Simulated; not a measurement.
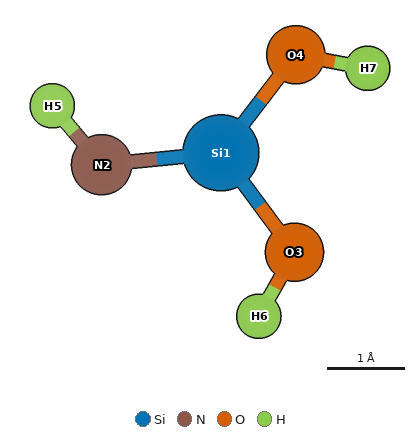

Fig. 1: The structure as given in the input (ball-and-stick view, seen on its broad side; atoms are numbered from 1 in the order of the input). Bond lengths as drawn: H–N 1.01 Å, H–O 0.96 Å, N–Si 1.58 Å and O–Si 1.62 Å.

Single-point calculation of SiNH$_{3}$O$_{2}$

System: SiNH$_{3}$O$_{2}$.
Method: RKS BLYP-D4/def2-TZVPP.

The geometry comes from this level: PBE0-D4/def2-TZVP.

**Input file**
```yaml
crystal:
  periodic: [false, false, false]
  atoms:
    - {symbol: Si, position_ang: [-0.887015, -0.339455, -0.004844]}
    - {symbol: N, position_ang: [-0.476736, -1.808677, 0.392698]}
    - {symbol: O, position_ang: [-0.864184, 0.141728, -1.554916]}
    - {symbol: O, position_ang: [-1.378443, 0.942293, 0.853755]}
    - {symbol: H, position_ang: [-0.472211, -2.161018, 1.336559]}
    - {symbol: H, position_ang: [-0.586188, -0.537359, -2.175664]}
    - {symbol: H, position_ang: [-1.572705, 1.744300, 0.361552]}
basis:
  gaussian: {orbitals: def2-TZVPP}
hamiltonian: {xc: {name: BLYP}, dispersion: d4}
```

Hardware: 8 threads of Arm Neoverse V1, 23 GiB of memory available, shared host.

Launch command:
```bash
dft run in.yaml --threads 8 --pin off --events-out ev --progress --plain --max-ram 19148MiB
```

**The program's output**
```
Functional definition: BLYP
  name "BLYP"
  cite "Becke, Phys. Rev. A 38, 3098 (1988) doi:10.1103/PhysRevA.38.3098"
  cite "Lee, Yang & Parr, Phys. Rev. B 37, 785 (1988) doi:10.1103/PhysRevB.37.785"
  parameter beta = 0.0042
  parameter a = 0.04918
  parameter b = 0.132
  parameter c = 0.2533
  parameter d = 0.349
  exchange = b88_x(beta = beta)
  correlation = lyp_c(a = a, b = b, c = c, d = d)
922 factors; their error is unknown
mean field evaluation 1: about -13490.3466 eV, gradient 1.2e2 eV
mean field evaluation 2: about -13394.4958 eV, gradient 2.0e2 eV
mean field evaluation 4: about -13511.5083 eV, gradient 4.2e1 eV
mean field evaluation 8: about -13514.5338 eV, gradient 9.6e-2 eV
mean field evaluation 16: about -13514.5154 eV, gradient 6.7e-5 eV
mean field -13514.51539760 eV, -496.6492803942 hartree, gradient 6.7e-5 eV, S^2 0.000000; 0 other end points of the search recorded, 0 dependent functions left out
reference -13514.51569417 eV, -496.6492912932 hartree; 20, 20 occupied and 157, 157 virtual orbitals, 922 factors
Total energy: -13514.80160067 eV, -496.6597981630 hartree
```

**Results in brief**

| quantity | value |
| --- | --- |
| outcome | converged |
| total energy | −13514.8016 eV |
| mean-field energy | −13514.5157 eV |
| dispersion energy | −0.2859 eV |
| SCF solution under orbital rotations | stable |
| wall time | 0.86 s (CPU time 4.3 s) |
| peak memory | 0.54 GiB |
